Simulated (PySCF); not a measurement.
**AlCl (aluminium monochloride): M06-2X/STO-6G**

What is the vertical singlet–triplet gap of AlCl (aluminium monochloride) at M06-2X/STO-6G? Input form: a Python script.

Program for the calculation: PySCF 2.14.0.

15 further runs of the same task are left out: 4 that didn't finish, 11 set aside as unsound or not needed.

**Experimental background.**

For the free AlCl molecule, ultraviolet absorption in laser-ablated gas cooled by helium puts the A¹Π(v′=0) ← X¹Σ⁺(v=0) Q branch of Al³⁵Cl, a peak of overlapping lines, at 38237.4877 ± 0.0005 cm⁻¹ [1]. Laser-induced fluorescence in a cryogenic buffer-gas beam used the same Q transitions, at a nominal wavelength of 261.5 nm [2]. A Dunham fit to the absorption data, which cover only the 0–0 and 1–1 bands, gives a minimum-to-minimum energy Tₑ of 38253.22 ± 0.02 cm⁻¹ [1]. The Q-branch peak lies about 16 cm⁻¹ below this, chiefly because the zero-point energy is smaller in the A state.

For the A state, the fit gives harmonic frequencies ωₑ of 452.54 ± 0.05 cm⁻¹ (Al³⁵Cl) and 447.19 ± 0.05 cm⁻¹ (Al³⁷Cl) [1]; anharmonicity puts the fundamentals about 11 cm⁻¹ lower. The rotational constants Bₑ are 0.24535 ± 0.00002 and 0.23958 ± 0.00002 cm⁻¹, respectively [1]. The equilibrium bond length is reported as 2.1220 Å [1], but Bₑ implies a bond about 0.002 Å longer, so the third decimal is doubtful.

For the a³Π₁ state, two experimental Tₑ values quoted from earlier work are 24593.84 and 24855.46 cm⁻¹ [1]. Their difference is close to the zero-point energy of the triplet state, so the higher value may refer to its v=0 level, counted from the ground-state minimum, rather than to its own minimum. The same two experiments give a³Π₁–a³Π₀ splittings of 65.84 and 62.36 cm⁻¹, and a³Π₂–a³Π₁ splittings of 64.16 and 64.29 cm⁻¹ [1]; the spread is thus much larger for the lower interval.

Sources

[1] "Spectroscopy on the $A^1\Pi \leftarrow X^1\Sigma^+$ Transition of Buffer-Gas Cooled AlCl" (2021, arXiv:2105.01211)
[2] "Low Duty Cycle Pulsed UV Technique for Spectroscopy of Aluminum Monochloride" (2024, arXiv:2406.03483)

The runs below aren't set against these values.

**1. The structure to begin with**

AlCl has 2 atoms, charge 0, and is taken as a singlet. As SMILES, `[Al][Cl]`. Geometry: the measured bond length.

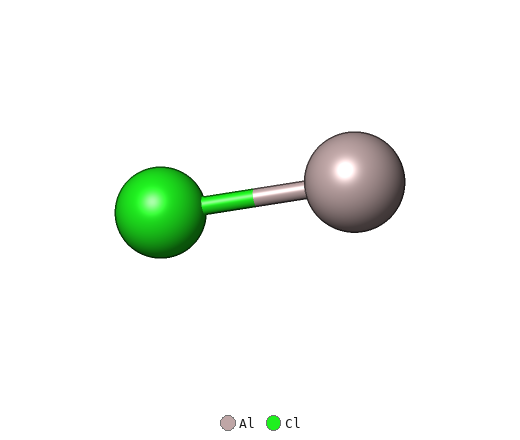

The structure, seen from a chosen angle (aluminium light grey, chlorine green).

**2. A single-point energy at M06-2X/STO-6G**

Contents of run.py:

```python
from pyscf import gto, dft

system = gto.Mole()
system.atom = '''
Al     0.000000     0.000000     0.000000
Cl     0.000000     0.000000     4.025330
'''
system.basis = 'sto-6g'
system.spin = 0
system.verbose = 4
system.max_memory = 1860
system.unit = 'bohr'
system.build()

mf = dft.RKS(system, xc='m06-2x')
mf.conv_tol = 1e-10
mf.grids.level = 5
mf.kernel()
if not mf.converged:
    mf = mf.newton().run(mf.mo_coeff, mf.mo_occ)

e_tot = mf.e_tot
print(f'total energy: {e_tot:.8f} hartree')
```

The run is started by

```console
OMP_NUM_THREADS=1 python run.py
```

The program printed:

```text
PySCF version 2.14.0

[INPUT] num. atoms = 2
[INPUT] num. electrons = 30
[INPUT] charge = 0
[INPUT] spin (= nelec alpha-beta = 2S) = 0
[INPUT] symmetry False subgroup None
[INPUT] Mole.unit = bohr
[INPUT] Symbol           X                Y                Z      unit          X                Y                Z       unit  Magmom
[INPUT]  1 Al     0.000000000000   0.000000000000   0.000000000000 AA    0.000000000000   0.000000000000   0.000000000000 Bohr   0.0
[INPUT]  2 Cl     0.000000000000   0.000000000000   2.130112902433 AA    0.000000000000   0.000000000000   4.025330000000 Bohr   0.0

nuclear repulsion = 54.9023309890121
number of shells = 10
number of NR pGTOs = 108
number of NR cGTOs = 18
basis = sto-6g
ecp = {}

******** <class 'pyscf.dft.rks.RKS'> ********
method = RKS
initial guess = minao
damping factor = 0
level_shift factor = 0
DIIS = <class 'pyscf.scf.diis.CDIIS'>
diis_start_cycle = 1
diis_space = 8
diis_damp = 0
SCF conv_tol = 1e-10
SCF conv_tol_grad = None
SCF max_cycles = 50
direct_scf = True
direct_scf_tol = 1e-13
XC library pyscf.dft.libxc version 7.0.0
    S. Lehtola, C. Steigemann, M. J.T. Oliveira, and M. A.L. Marques.,  SoftwareX 7, 1–5 (2018)
XC functionals = m06-2x
    Y. Zhao and D. G. Truhlar.,  Theor. Chem. Acc. 120, 215 (2008)
    Y. Zhao and D. G. Truhlar.,  Theor. Chem. Acc. 120, 215 (2008)
radial grids:
    Treutler-Ahlrichs [JCP 102, 346 (1995); DOI:10.1063/1.469408] (M4) radial grids

becke partition: Becke, JCP 88, 2547 (1988); DOI:10.1063/1.454033
pruning grids: <function nwchem_prune>
grids dens level: 5
symmetrized grids: False
atomic radii adjust function: <function treutler_atomic_radii_adjust>
small_rho_cutoff = 0
Set gradient conv threshold to 1e-05
Initial guess from minao.
tot grids = 86096
init E= -699.642827055061
  HOMO = -0.234767706634918  LUMO = 0.107506169410341  gap/eV = 9.31375
cycle= 1 E= -700.052209003634  delta_E= -0.409  |g|= 0.197  |ddm|= 1.56
  HOMO = -0.172178446841428  LUMO = 0.162979036686496  gap/eV = 9.12010
cycle= 2 E= -700.078103204604  delta_E= -0.0259  |g|= 0.0833  |ddm|= 0.821
  HOMO = -0.169014216767096  LUMO = 0.196630121922476  gap/eV = 9.94969
cycle= 3 E= -700.081895588423  delta_E= -0.00379  |g|= 0.00379  |ddm|= 0.207
  HOMO = -0.169208069863379  LUMO = 0.197366731758508  gap/eV = 9.97501
cycle= 4 E= -700.081904069868  delta_E= -8.48e-06  |g|= 0.000365  |ddm|= 0.00975
  HOMO = -0.169224321549823  LUMO = 0.197239809389118  gap/eV = 9.97200
cycle= 5 E= -700.081904229955  delta_E= -1.6e-07  |g|= 4.84e-05  |ddm|= 0.00154
  HOMO = -0.169221652789852  LUMO = 0.197222148991617  gap/eV = 9.97144
cycle= 6 E= -700.081904232905  delta_E= -2.95e-09  |g|= 4.11e-06  |ddm|= 0.000229
  HOMO = -0.169221534016715  LUMO = 0.197223643326287  gap/eV = 9.97148
cycle= 7 E= -700.081904232915  delta_E= -1.02e-11  |g|= 4.39e-07  |ddm|= 1.17e-05
  HOMO = -0.169221468936392  LUMO = 0.197223659125626  gap/eV = 9.97148
Extra cycle  E= -700.081904232915  delta_E= -4.55e-13  |g|= 1.64e-07  |ddm|= 1.51e-06
converged SCF energy = -700.081904232915
total energy: -700.08190423 hartree
```

It took 1.9 s on 1 thread of Arm Neoverse V2, shared host; peak memory 0.17 GiB.

**3. The triplet at the same level**

Contents of job.py:

```python
from pyscf import gto, dft

mol = gto.M(
    atom='''
Al   0.000000   0.000000   0.000000
Cl   0.000000   0.000000   2.130113
''',
    charge=0,
    basis='sto-6g',
    max_memory=1860,
    verbose=3,
    spin=2,
)

mf = dft.UKS(mol)
mf.xc = 'm06-2x'
mf.grids.level = 5
mf.conv_tol = 1e-10
mf.kernel()
if not mf.converged:
    mf = mf.newton().run(mf.mo_coeff, mf.mo_occ)

e_final = mf.e_tot
print('Final energy', e_final)
```

The run is started by

```console
OMP_NUM_THREADS=1 python job.py
```

The program printed:

```text
WARN: HOMO 0.107506167970171 >= LUMO -0.234767717214913

WARN: HOMO -0.019978519994622 >= LUMO -0.0551078239358741

WARN: HOMO 0.00834171770083059 >= LUMO 0.00314426437761817

WARN: HOMO 0.00585149770311572 >= LUMO -0.0157086679650645

WARN: HOMO 0.00526816270595692 >= LUMO -0.018852026394841

WARN: HOMO 0.00521926985045312 >= LUMO -0.0184735792395634

WARN: HOMO 0.00520327799884857 >= LUMO -0.0187000213964799

WARN: HOMO 0.00520254531817332 >= LUMO -0.0187101978732558

WARN: HOMO 0.00520249862492772 >= LUMO -0.0187088989338952

WARN: HOMO 0.00520252155626372 >= LUMO -0.018709194250676

WARN: HOMO 0.00520251561862384 >= LUMO -0.0187092174740359

WARN: HOMO 0.00520252307350666 >= LUMO -0.0187092270515724

WARN: HOMO 0.0052025222427004 >= LUMO -0.0187092359500141

WARN: HOMO 0.00520246620133219 >= LUMO -0.0187090296950803

WARN: HOMO 0.00519538391813845 >= LUMO -0.0187079441696908

WARN: HOMO 0.00510371167536305 >= LUMO -0.0187080787296062

WARN: HOMO 0.00497282241056479 >= LUMO -0.0187093654690538

WARN: HOMO 0.00484620508462369 >= LUMO -0.0187079863766162

WARN: HOMO 0.00493124498830744 >= LUMO -0.018708699211462

WARN: HOMO 0.00495617398041082 >= LUMO -0.0187072273495841

WARN: HOMO 0.00514299624016973 >= LUMO -0.0187087822922847

WARN: HOMO 0.00520392744498438 >= LUMO -0.0187091578909326

WARN: HOMO 0.00520183012835973 >= LUMO -0.0187091092310501

converged SCF energy = -699.911904583175  <S^2> = 2.000273  2S+1 = 3.000182
Final energy -699.9119045831751
```

Run time: 6.6 s. Hardware: 1 thread of Arm Neoverse V2, shared host; peak memory 0.19 GiB.

**4. Results**

Level: M06-2X/STO-6G.

```
                                        quantity          value
                           singlet: total energy  -700.08190 Eh
                          singlet: dipole moment         4.13 D
                            singlet: HOMO energy       -4.60 eV
                            singlet: LUMO energy        5.37 eV
                          singlet: HOMO–LUMO gap        9.97 eV
                           triplet: total energy  -699.91190 Eh
                          triplet: dipole moment         4.59 D
     triplet: HOMO energy (highest over α and β)        0.14 eV
                                   triplet: ⟨S²⟩          2.000
vertical energy of the triplet above the singlet       4.626 eV
```

What this shows: At this shape the triplet lies 4.63 eV (107 kcal/mol) above the singlet. In a minimal basis such a difference can be off by several eV, whatever the method.
